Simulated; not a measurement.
# Relaxing BH7C4N2O2F2 (P2_1/c) (144 atoms)

Aim: bring BH7C4N2O2F2 (P2_1/c) (144 atoms) to a nearby minimum of the energy and see what moves.

Method: Kohn-Sham DFT, PBE+D4, PAW (set soft_2), plane waves.

## (1) Starting point

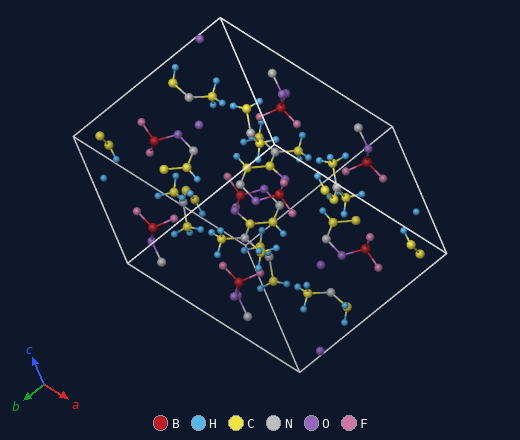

The starting structure, seen from a free direction (boron red, hydrogen blue, carbon yellow, nitrogen light grey, oxygen purple, fluorine pink). Bonds to atoms that aren't drawn are left out.

The cell holds 144 atoms: 8 B, 56 H, 32 C, 16 N, 16 O and 16 F. Its edges and angles: a = 13.453 Å, b = 13.548 Å, c = 8.879 Å, α = 90.0°, β = 121.7°, γ = 90.0°. It derives from BH7C4N2O2F2 (P2_1/c), repeated 2×1×1. BH7C4N2O2F2, space group P2_1/c, structure from the Crystallography Open Database, 2 x 1 x 1 conventional cells; positions as listed.

Before any run, some limits are plain. Only the Γ point is sampled, in a cell whose shortest periodic width is 8 Å.

## (2) Single point at the start

The forces at the start show how far the geometry lies from a minimum of this functional.

Input file input.yaml:

```yaml
crystal:
  lattice:
    - [13.4532, 0.0, 0.0]
    - [0.0, 13.5479, 0.0]
    - [-4.6659, 0.0, 7.55385]
  atoms:
    - { symbol: B, position: [0.08342, 0.8476, 0.21015] }
    - { symbol: B, position: [0.41658, 0.3476, 0.28985] }
    - { symbol: B, position: [0.41657, 0.1524, 0.78985] }
    - { symbol: B, position: [0.08343, 0.6524, 0.71015] }
    [... 134 atom lines left out ...]
    - { symbol: F, position: [0.97207, 0.14193, 0.69872] }
    - { symbol: F, position: [0.52793, 0.64193, 0.80128] }
    - { symbol: F, position: [0.64478, 0.75978, 0.25225] }
    - { symbol: F, position: [0.85522, 0.25978, 0.24775] }
    - { symbol: F, position: [0.85522, 0.24022, 0.74775] }
    - { symbol: F, position: [0.64478, 0.74022, 0.75225] }
kpoints:
  mp_grid: { grid: [1, 1, 1] }
hamiltonian:
  xc: pbe
  dispersion: d4
scf:
  occupations: { method: fixed }
output:
  forces: true
  stress: true
  populations: intrinsic
  dos:
    method: { smearing: { sigma: 0.08 } }
    de: 0.1
    projected: { site_lists: { B: [B], C: [C], F: [F], H: [H], "N": ["N"] } }
  eigenvalues: true
```

Started as:

```sh
$ dft run input.yaml --threads 4 --pin off --max-ram 8192MiB --backend cpu --events-out ev --progress --plain --runs-dir out
```

Elapsed: 44 s, on 4 threads of Arm Neoverse N1, shared host; peak memory 1.9 GiB; 2.8 min of CPU time.

The program notes that positions were snapped to a detected symmetry.

The run gave:

```yaml
free_energy: -38329.7994 eV
free_energy_per_atom: -266.1792 eV/atom
scf_cycles: 9
pressure: 13.25 GPa
r_m_s_force_component: 2.39 eV/Å
longest_force: 7.061 eV/Å
fermi_energy: 0.4612 eV
spacing_of_highest_filled_and_lowest_empty_level: 3.032 eV
```

The r.m.s. force component of 2.4 eV/Å and the pressure of 13 GPa set the starting point.

Neighbours are counted within 1.34 Å (H-C), 1.85 Å (C-C), 1.62 Å (C-N), 1.68 Å (C-O), 1.72 Å (F-B), 1.55 Å (N-O), 1.83 Å (O-B).

Length of the force by element and coordination:

| element | coordination | atoms | mean length of the force (eV/Å) | spread | least | most |
| --- | --- | --- | --- | --- | --- | --- |
| B | all | 8 | 0.357 | 0 | 0.357 | 0.357 |
| C | all | 32 | 4.36 | 2.05 | 1.05 | 6.67 |
| C | 3 | 16 | 3.86 | 2.81 | 1.05 | 6.67 |
| C | 4 | 16 | 4.85 | 0.0463 | 4.81 | 4.9 |
| F | all | 16 | 0.773 | 0.0287 | 0.745 | 0.802 |
| H | all | 56 | 5.46 | 0.659 | 5.07 | 7.06 |
| N | all | 16 | 1.02 | 0.119 | 0.904 | 1.14 |
| N | 2 | 8 | 0.904 | 0 | 0.904 | 0.904 |
| N | 3 | 8 | 1.14 | 0 | 1.14 | 1.14 |
| O | all | 16 | 0.615 | 0.197 | 0.417 | 0.812 |

## (3) Relaxation

With the cell held, the atoms are moved downhill towards a nearby minimum.

input.yaml, the sections that differ from step 2:

```yaml
output:
  forces: true
relax:
  f_tol: 0.05
  max_steps: 200
# crystal, kpoints, hamiltonian, scf: as in step 2
```

Wall time 3.1 min (4 threads); peak memory 1.8 GiB; 12 min of CPU time.

Relaxation path:

| step | energy less that of the first step (eV) | largest force component (eV/Å) |
| --- | --- | --- |
| 1 | 0.0000 | 5.5713 |
| 2 | -15.2688 | 1.3743 |
| 3 | -16.5055 | 0.4527 |
| 4 | -16.2122 | 0.7548 |
| 5 | -16.5929 | 0.0798 |
| 6 | -16.5993 | 0.1331 |
| 7 | -16.6316 | 0.0726 |
| 8 | -16.6360 | 0.0137 |

Relaxation step 4 was tried and not accepted.

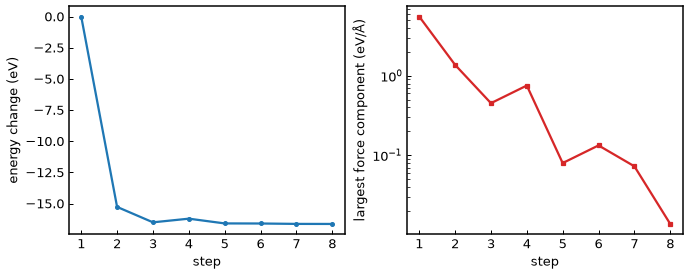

Energy and largest force along the relaxation.

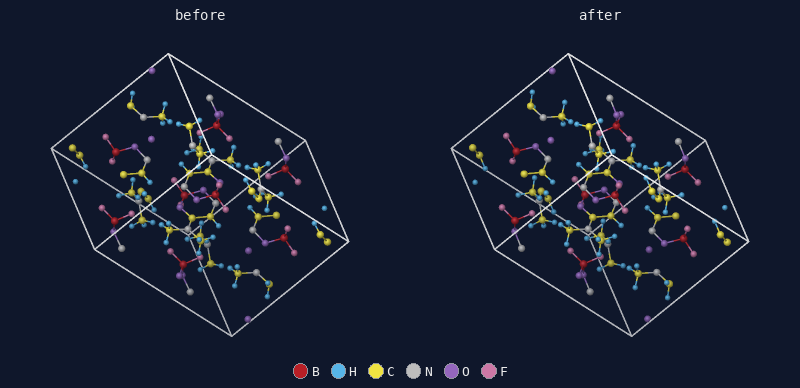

Before and after, at one scale. Bonds to atoms that aren't drawn are left out.

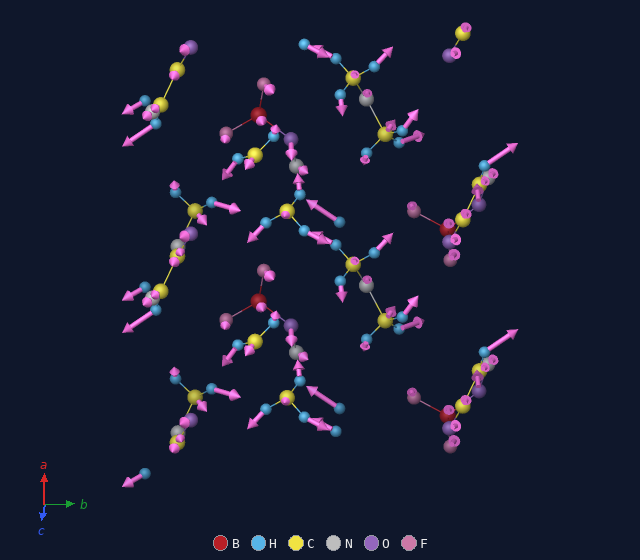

Displacements in the relaxation, exaggerated; the longest in the cell stands for 0.21 Å. Drawn is a slice 4 Å thick, seen along the normal of the ab plane. Bonds to atoms that aren't drawn are left out.

The atoms that moved most (Å):

| atom | dx | dy | dz | length |
| --- | --- | --- | --- | --- |
| H31 | -0.116 | -0.171 | 0.008 | 0.207 |
| H103 | -0.116 | -0.171 | 0.008 | 0.207 |
| H102 | -0.116 | 0.171 | 0.008 | 0.207 |
| H30 | -0.116 | 0.171 | 0.008 | 0.207 |
| H104 | 0.116 | -0.171 | -0.008 | 0.207 |
| H101 | 0.116 | 0.171 | -0.008 | 0.207 |
| H32 | 0.116 | -0.171 | -0.008 | 0.207 |
| H29 | 0.116 | 0.171 | -0.008 | 0.207 |

The relaxation changed the energy by -116 meV/atom, and atoms moved by 0.11 Å r.m.s., 0.21 Å at most.

## (4) Structure statistics after relaxation

Bonds before and after, by the cutoffs listed below:

| pair | bonds before | bonds after | mean before (Å) | mean after (Å) | spread before (Å) | spread after (Å) |
| --- | --- | --- | --- | --- | --- | --- |
| H-C | 56 | 56 | 0.976 | 1.093 | 0.011 | 0.003 |
| C-C | 8 | 8 | 1.469 | 1.453 | 0.000 | 0.000 |
| C-N | 32 | 32 | 1.379 | 1.385 | 0.088 | 0.075 |
| C-O | 8 | 8 | 1.294 | 1.305 | 0.000 | 0.000 |
| F-B | 16 | 16 | 1.375 | 1.391 | 0.008 | 0.008 |
| N-O | 8 | 8 | 1.382 | 1.361 | 0.000 | 0.000 |
| O-B | 16 | 16 | 1.483 | 1.496 | 0.022 | 0.010 |

Density 1.58 g/cm³, 9.561 Å³ an atom.

g(r), total and by pair (bins of 0.2 Å):

| r (Å) | total | H-H | H-C | H-F | H-N | H-O | H-B |
| --- | --- | --- | --- | --- | --- | --- | --- |
| 1.00 | 2.56 | 0.00 | 14.80 | 0.00 | 0.00 | 0.00 | 0.00 |
| 1.20 | 0.26 | 0.00 | 0.00 | 0.00 | 0.00 | 0.00 | 0.00 |
| 1.40 | 1.92 | 0.00 | 0.00 | 0.00 | 0.00 | 0.00 | 0.00 |
| 1.60 | 0.18 | 0.00 | 0.00 | 0.00 | 0.00 | 0.00 | 0.00 |
| 1.80 | 0.81 | 5.30 | 0.00 | 0.00 | 0.00 | 0.00 | 0.00 |
| 2.00 | 0.41 | 0.71 | 0.00 | 0.00 | 3.46 | 0.00 | 0.00 |
| 2.20 | 0.62 | 0.00 | 0.49 | 0.00 | 4.33 | 0.00 | 0.00 |
| 2.40 | 1.39 | 0.00 | 0.00 | 1.63 | 0.86 | 1.71 | 0.00 |
| 2.60 | 1.07 | 2.51 | 2.20 | 2.21 | 0.00 | 0.69 | 0.00 |
| 2.80 | 0.59 | 0.36 | 0.90 | 0.59 | 1.25 | 0.64 | 0.00 |
| 3.00 | 0.79 | 0.60 | 0.82 | 2.19 | 0.57 | 1.07 | 1.03 |
| 3.20 | 0.91 | 0.55 | 0.48 | 0.94 | 0.47 | 1.94 | 1.91 |
| 3.40 | 0.95 | 0.96 | 1.48 | 1.71 | 0.42 | 0.43 | 0.00 |
| 3.60 | 1.36 | 1.72 | 0.20 | 1.53 | 0.73 | 1.92 | 4.58 |
| 3.80 | 0.81 | 0.39 | 0.86 | 0.00 | 0.69 | 0.66 | 1.33 |
| 4.00 | 0.99 | 0.36 | 1.21 | 1.24 | 1.22 | 0.92 | 1.21 |
| 4.20 | 1.30 | 1.41 | 1.08 | 1.94 | 0.27 | 2.48 | 2.79 |
| 4.40 | 1.09 | 1.14 | 1.26 | 1.01 | 0.75 | 1.52 | 0.99 |
| 4.60 | 0.96 | 0.92 | 0.35 | 1.16 | 1.64 | 1.63 | 1.37 |
| 4.80 | 1.06 | 1.22 | 0.84 | 0.86 | 1.48 | 1.49 | 0.84 |
| 5.00 | 1.04 | 0.55 | 1.65 | 0.77 | 1.36 | 0.57 | 1.96 |
| 5.20 | 0.92 | 0.52 | 1.27 | 1.27 | 0.73 | 0.35 | 0.70 |
| 5.40 | 0.88 | 0.76 | 0.84 | 1.33 | 1.18 | 0.67 | 1.02 |
| 5.60 | 0.94 | 0.88 | 0.93 | 0.31 | 1.26 | 1.74 | 0.62 |
| 5.80 | 1.02 | 1.48 | 1.17 | 1.02 | 1.01 | 0.58 | 0.00 |
| 6.00 | 1.07 | 1.40 | 1.50 | 1.08 | 0.95 | 0.95 | 0.82 |
| 6.20 | 0.90 | 0.76 | 0.89 | 0.76 | 1.41 | 0.77 | 0.00 |
| 6.40 | 0.89 | 0.78 | 1.01 | 0.83 | 0.72 | 0.72 | 0.71 |

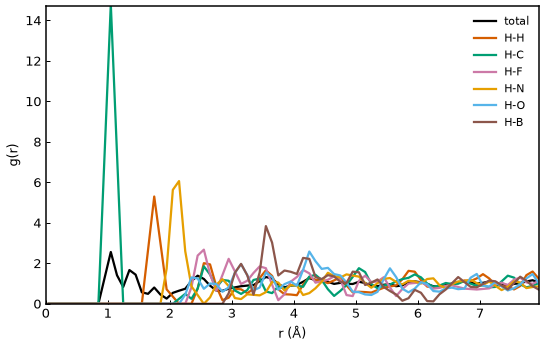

Pair distribution functions, lightly smoothed, with peaks cut at 14.

Bonds by pair of elements; cutoffs follow the first minimum of g(r), held within bounds set by covalent radii, and pairs that aren't listed don't count as bonded:

| pair A-B | cutoff (Å) | bonds | mean length (Å) | spread (Å) | shortest (Å) | B about A | A about B |
| --- | --- | --- | --- | --- | --- | --- | --- |
| H-C | 1.34 | 56 | 1.09 | 0.003 | 1.09 | 1 | 1.75 |
| C-C | 1.85 | 8 | 1.45 | 0 | 1.45 | 0.5 | 0.5 |
| C-N | 1.79 | 32 | 1.39 | 0.075 | 1.30 | 1 | 2 |
| C-O | 1.73 | 8 | 1.30 | 0 | 1.30 | 0.25 | 0.5 |
| F-B | 1.72 | 16 | 1.39 | 0.008 | 1.38 | 1 | 2 |
| N-O | 1.55 | 8 | 1.36 | 0 | 1.36 | 0.5 | 0.5 |
| O-B | 1.83 | 16 | 1.50 | 0.01 | 1.49 | 1 | 2 |

How many atoms have how many bonded neighbours:

| element | mean | 1 | 2 | 3 | 4 |
| --- | --- | --- | --- | --- | --- |
| B | 4 | 0 | 0 | 0 | 8 |
| C | 3.5 | 0 | 0 | 16 | 16 |
| F | 1 | 16 | 0 | 0 | 0 |
| H | 1 | 56 | 0 | 0 | 0 |
| N | 2.5 | 0 | 8 | 8 | 0 |
| O | 2 | 0 | 16 | 0 | 0 |

Bond angles, per cent of each kind in bins of 5°:

| angle (°) | H-C-N | H-C-H | F-B-O | C-N-C | C-C-N |
| --- | --- | --- | --- | --- | --- |
| 105–110 | 57.1 | 83.3 | 100.0 | 0.0 | 0.0 |
| 110–115 | 42.9 | 16.7 | 0.0 | 0.0 | 0.0 |
| 115–120 | 0.0 | 0.0 | 0.0 | 33.3 | 0.0 |
| 120–125 | 0.0 | 0.0 | 0.0 | 66.7 | 100.0 |

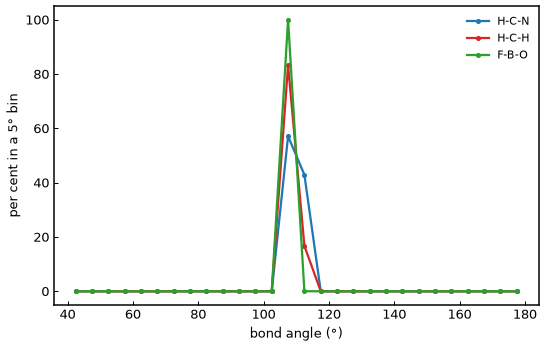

Distributions of the most common bond angles.

Bond angles (no mean is given where the spread exceeds 20°):

| angle | count | mean (°) | spread (°) |
| --- | --- | --- | --- |
| H-C-N | 56 | 110 | 2.1 |
| H-C-H | 48 | 109 | 0.5 |
| F-B-O | 32 | 109 | 0.7 |
| C-N-C | 24 | 120 | 3.6 |
| C-C-N | 16 | 123 | 0.3 |

Bond length by coordination (bonds to H left out):

| element | coordination | atoms | mean bond length (Å) |
| --- | --- | --- | --- |
| C | 3 | 16 | 1.37 |
| C | 4 | 16 | 1.46 |
| N | 2 | 8 | 1.33 |
| N | 3 | 8 | 1.41 |

Rings of the network by King's shortest-path rule, up to 12 atoms, one path for each pair of neighbours; H, halogens, alkali and alkaline-earth atoms are left out, and the last column divides by all other atoms, bonded or not:

| ring size (atoms) | rings | per network atom |
| --- | --- | --- |
| 6 | 8 | 0.111 |

Counting bonds as in the table, all B atoms have 4, 50 % of C atoms have 3 and as many 4, all F atoms have 1 and all H atoms have 1 bonded neighbour. The H-C-N angle averages 110° with a spread of 2°. All rings counted have 6 atoms.

## (5) Single point at the relaxed geometry

The electronic structure is read at the final geometry, in a run of its own.

Input file input.yaml:

```yaml
crystal:
  lattice:
    - [13.4532, 0.0, 0.0]
    - [0.0, 13.5479, 0.0]
    - [-4.6659, 0.0, 7.55385]
  atoms:
    - { symbol: B, position: [0.08929, 0.84856, 0.22016] }
    - { symbol: B, position: [0.41071, 0.34856, 0.27984] }
    - { symbol: B, position: [0.41071, 0.15144, 0.77984] }
    - { symbol: B, position: [0.08929, 0.65144, 0.72016] }
    [... 134 atom lines left out ...]
    - { symbol: F, position: [0.96486, 0.13919, 0.68491] }
    - { symbol: F, position: [0.53514, 0.63919, 0.81509] }
    - { symbol: F, position: [0.64991, 0.75902, 0.2601] }
    - { symbol: F, position: [0.85009, 0.25902, 0.2399] }
    - { symbol: F, position: [0.85009, 0.24098, 0.7399] }
    - { symbol: F, position: [0.64991, 0.74098, 0.7601] }
kpoints:
  mp_grid: { grid: [1, 1, 1] }
hamiltonian:
  xc: pbe
  dispersion: d4
scf:
  occupations: { method: fixed }
output:
  forces: true
  stress: true
  populations: true
  dos:
    method: { smearing: { sigma: 0.15 } }
    de: 0.1
    projected: { site_lists: { B: [B], C: [C], F: [F], H: [H], "N": ["N"] } }
  eigenvalues: true
  write_density: true
  write_potential: true
  volumetric_format: npy
  elf: true
```

Elapsed: 45 s, on 4 threads; peak memory 1.9 GiB; 2.9 min of CPU time.

The run gave:

* free energy: -38346.4354 eV
* free energy per atom: -266.2947 eV/atom
* SCF cycles: 9
* pressure: 0.2799 GPa
* r.m.s. force component: 0.00554 eV/Å
* longest force: 0.01803 eV/Å
* Fermi energy: 0.5177 eV
* gap (highest filled to lowest empty level): 2.877 eV
* spilling of the projection: 0.0112

Löwdin charges by element and coordination (they lack the spilled electrons, 0.039 e an atom on average):

| element | coordination | atoms | mean charge (e) | spread | least | most |
| --- | --- | --- | --- | --- | --- | --- |
| B | all | 8 | 0.748 | 0 | 0.748 | 0.748 |
| C | all | 32 | -0.0895 | 0.303 | -0.342 | 0.401 |
| C | 3 | 16 | 0.162 | 0.239 | -0.0777 | 0.401 |
| C | 4 | 16 | -0.341 | 0.0018 | -0.342 | -0.339 |
| F | all | 16 | -0.356 | 0.0059 | -0.362 | -0.351 |
| H | all | 56 | 0.219 | 0.0073 | 0.208 | 0.234 |
| N | all | 16 | 0.0326 | 0.0066 | 0.0259 | 0.0392 |
| N | 2 | 8 | 0.0259 | 0 | 0.0259 | 0.0259 |
| N | 3 | 8 | 0.0392 | 0 | 0.0392 | 0.0392 |
| O | all | 16 | -0.289 | 0.0173 | -0.306 | -0.272 |

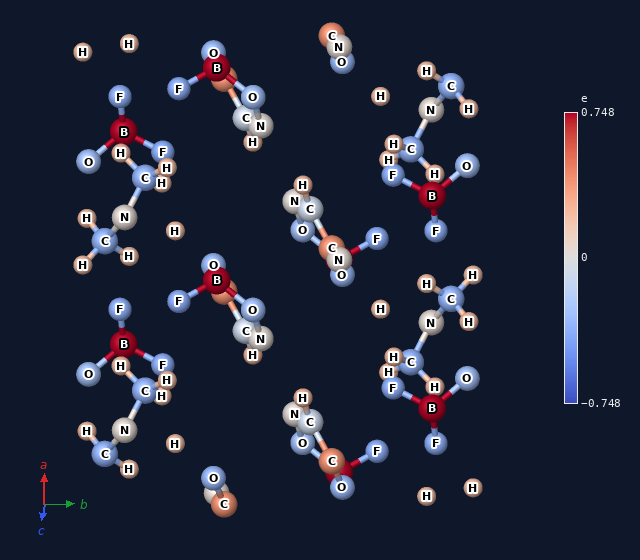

Atoms coloured by Löwdin charge. Drawn is a slice 4 Å thick, seen along the normal of the ab plane. Bonds to atoms that aren't drawn are left out.

Density of states as counts of states in windows of 1 eV (from the Fermi level), total and the larger projections:

| from (eV) | to (eV) | total | C p | F p | N p | H s | C s |
| --- | --- | --- | --- | --- | --- | --- | --- |
| -18 | -16 | 0.0 | 0.0 | 0.0 | 0.0 | 0.0 | 0.0 |
| -16 | -15 | 16.0 | 1.5 | 0.0 | 2.6 | 0.6 | 4.3 |
| -15 | -13 | 0.0 | 0.0 | 0.0 | 0.0 | 0.0 | 0.0 |
| -13 | -12 | 30.5 | 3.0 | 0.0 | 7.6 | 5.0 | 11.3 |
| -12 | -11 | 1.5 | 0.1 | 0.0 | 0.4 | 0.3 | 0.6 |
| -11 | -10 | 16.0 | 3.4 | 0.3 | 1.2 | 1.6 | 3.1 |
| -10 | -9 | 13.9 | 2.3 | 1.1 | 0.5 | 1.4 | 1.5 |
| -9 | -8 | 15.8 | 4.3 | 0.7 | 2.2 | 0.7 | 0.6 |
| -8 | -7 | 18.4 | 7.0 | 0.3 | 2.8 | 3.1 | 0.9 |
| -7 | -6 | 38.4 | 10.1 | 9.7 | 5.1 | 3.6 | 1.1 |
| -6 | -5 | 41.5 | 10.6 | 11.6 | 7.9 | 3.9 | 0.7 |
| -5 | -4 | 42.6 | 12.9 | 7.7 | 5.3 | 5.5 | 0.3 |
| -4 | -3 | 74.4 | 21.5 | 22.9 | 4.4 | 11.6 | 0.3 |
| -3 | -2 | 59.1 | 7.8 | 31.4 | 3.6 | 3.2 | 0.2 |
| -2 | -1 | 11.1 | 2.8 | 1.0 | 1.5 | 0.5 | 0.0 |
| -1 | 0 | 32.7 | 5.1 | 1.5 | 11.0 | 1.7 | 0.2 |
| 0 | 1 | 4.2 | 0.6 | 0.1 | 1.5 | 0.2 | 0.0 |
| 1 | 2 | 0.0 | 0.0 | 0.0 | 0.0 | 0.0 | 0.0 |
| 2 | 3 | 6.7 | 2.2 | 0.0 | 3.1 | 0.2 | 0.0 |
| 3 | 4 | 9.3 | 3.0 | 0.0 | 4.3 | 0.3 | 0.0 |
| 4 | 5 | 0.0 | 0.0 | 0.0 | 0.0 | 0.0 | 0.0 |

With fixed occupations the program's Fermi level is the highest filled level; weight inside the gap is the broadening of levels at its edges.

Between -24 and -18 eV lie 80 more states.

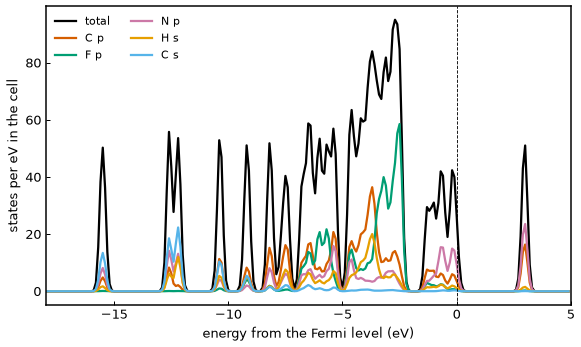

Total and projected density of states, with the broadening of the input.

Not all projections were asked for or kept, so they needn't add up to the total.

The levels nearest the highest filled one (over half full), pooled over k-points and spins:

| level less the highest filled one (eV) | occupation |
| --- | --- |
| -0.211 | 2 |
| -0.178 | 2 |
| -0.150 | 2 |
| -0.106 | 2 |
| -0.0022 | 2 |
| 0 | 2 |
| 2.88 | 0 |
| 2.92 | 0 |
| 2.94 | 0 |
| 2.98 | 0 |
| 2.99 | 0 |
| 3.01 | 0 |

Mean Löwdin charges: B +0.75, C -0.09, F -0.36, H +0.22, N +0.03, O -0.29 e (they miss 1.1 % of the electrons, so they add up to more than the cell's charge).

## (6) Results

```
energy change in the relaxation                  : -115.5 meV/atom
r.m.s. displacement                              : 0.114 Å
largest displacement                             : 0.207 Å
free energy per atom                             : -266.2947 eV/atom
density                                          : 1.582 g/cm³
pressure                                         : 0.2799 GPa
r.m.s. force component                           : 0.00554 eV/Å
gap (highest filled to lowest empty level) : 2.877 eV
wall time of the 3 DFT runs                      : 4.6 min
```

Relaxation lowers the energy by 116 meV/atom and moves atoms by 0.11 Å r.m.s.; the r.m.s. force component goes from 2.4 to 0.0055 eV/Å, the pressure goes from 13 to 0.28 GPa, and the gap from 3.03 to 2.88 eV. By the final cutoffs no bond was broken or made. From the first step to the last the energy fell by 16.636 eV, and the largest move was 0.21 Å (H31, with 7 other atoms within 2 % of it). The H-C bonds change most in mean length: from 0.976 Å (spread 0.011) to 1.093 Å (spread 0.003). Counting bonds as in the table, all B atoms have 4, 50 % of C atoms have 3 and as many 4, all F atoms have 1 and all H atoms have 1 bonded neighbour. The highest filled and lowest empty levels differ by 2.88 eV at Γ alone; the mesh holds the band edges only if they fold onto it, so the gap at this level can be narrower or closed, while semilocal functionals tend to narrow gaps against experiment.

What to keep in mind: Forces of over 1 eV/Å at the start, largest on H, show that the listed positions lie far from a minimum at this level.

[Logs are printed without paths, hosts, clocks, repeated set-up lines and the standing remarks that a program may print on its own settings, such as how far it seeks lower states.]

[Hosts, paths, dates, database ids (printed as entryN), source tags and the programs' standing remarks are cut or masked in the printed files.]
